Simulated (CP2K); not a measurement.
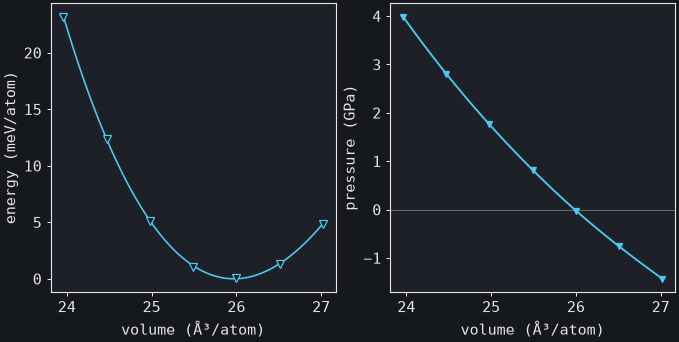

Computed with CP2K 2026.2: DFT in Gaussian orbitals with a plane-wave density, no spin polarisation; energies at scaled volumes of the given cell, shape and fractions fixed, counted from the fit's minimum, third-order Birch-Murnaghan fit. Level: PBE.

k mesh 6×6×6; occupations Fermi–Dirac; smearing width 0.05 eV; potentials GTH PBE with UZH TZVP basis; density cutoff 6123 eV; program settings ngrids 5, basis sets In TZVP-MOLOPT-PBE-GTH-q13, basis sets As TZVP-MOLOPT-PBE-GTH-q5, cutoff ry 450 Ry, rel cutoff ry 60 Ry.

Cell as given: a = 4.672 Å, b = 4.672 Å, c = 4.672 Å, α = 90.00°, β = 90.00°, γ = 90.00°; 4 atoms.

Energy and pressure against volume for In₃As, space group Pm-3m (No. 221).

A third-order Birch–Murnaghan fit gives V0 = 25.97 Å³/atom, B0 = 40.1 GPa and B′ = 5.5. The energy is 23.18 meV/atom at volume 23.96 Å³/atom and 4.84 meV/atom at 27.02 Å³/atom; the lowest computed point is at volume 26.00 Å³/atom (0.07 meV/atom), in a single well. The pressure falls from 3.99 GPa at volume 23.96 Å³/atom to −1.43 GPa at 27.02 Å³/atom, and changes sign near 25.99 Å³/atom.

Cost: the PBE equation of state behind this (4 atoms in its input) took 3.7 min of wall time on 3 threads of Intel Xeon Platinum 8488C (Sapphire Rapids). The host was shared, so the time is rough.
